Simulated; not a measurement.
# Phonons of MgO

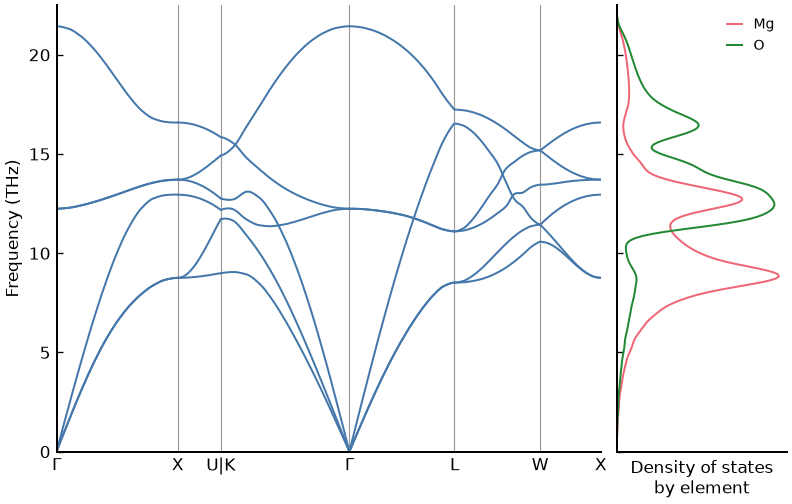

Periclase (MgO) in the cubic space group Fm3̄m; a = 4.159 Å. Frequencies computed with LDA by density-functional perturbation theory on 4 × 4 × 4 wavevectors (a plane-wave cutoff of 420 eV and 8 × 8 × 8 k-points), at the computed lattice constants. The density of states beside it is slightly smoothed.

The highest frequency on these lines is 21.44 THz, at Γ. In the lowest 30 % of the frequency range Mg has 67 % of the density of states, in the highest quarter O has 78 %. The density of states peaks near 12.68 THz; half of all modes lie below 12.29 THz. With these modes the heat capacity at 300 K is 73 % of the Dulong–Petit value. The zero-point energy comes to 75 meV per atom. Close to Γ the long-range electric field of the longitudinal optical vibrations matters: towards X the highest mode starts at 21.44 THz, while without that field no zone-centre mode would lie above 12.24 THz.

Run time: 48 s on 4 threads of Arm Neoverse N1, shared host (DFPT phonons, LDA, MgO, 2 atoms, k-mesh 8×8×8, cutoff 420 eV, q-mesh 4×4×4).
